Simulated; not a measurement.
# Relaxation around a Na vacancy in NaF

A Na vacancy in NaF, a crystal with space group Fm3̄m: charge state −1, in a supercell of 53 atoms. The atoms were relaxed with PBEsol.

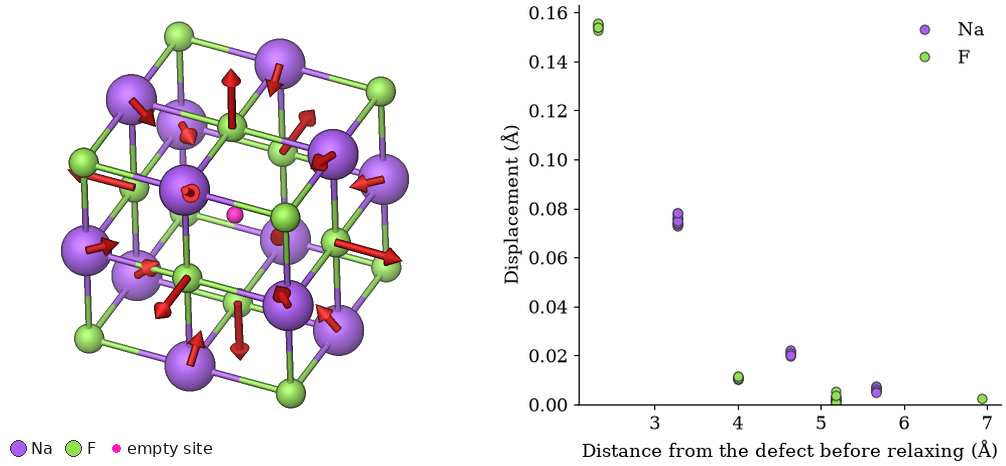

Left: the surroundings of the defect before relaxing, with arrows 10 times as long as the displacements. Right: how far each atom moves.

The nearest neighbours of the empty site are six F. Their distance from it grows from 2.31 to 2.47 Å on average. The largest displacement is 0.16 Å; beyond 4.9 Å, half the shortest distance between a defect and its periodic image, no atom moves by more than 0.01 Å.

The run (relaxation of atoms, PBEsol, Na26F27, 53 atoms, charge -1, k-mesh 1×1×1, cutoff 420 eV) took 15 s on 4 threads of Arm Neoverse V2, shared host.
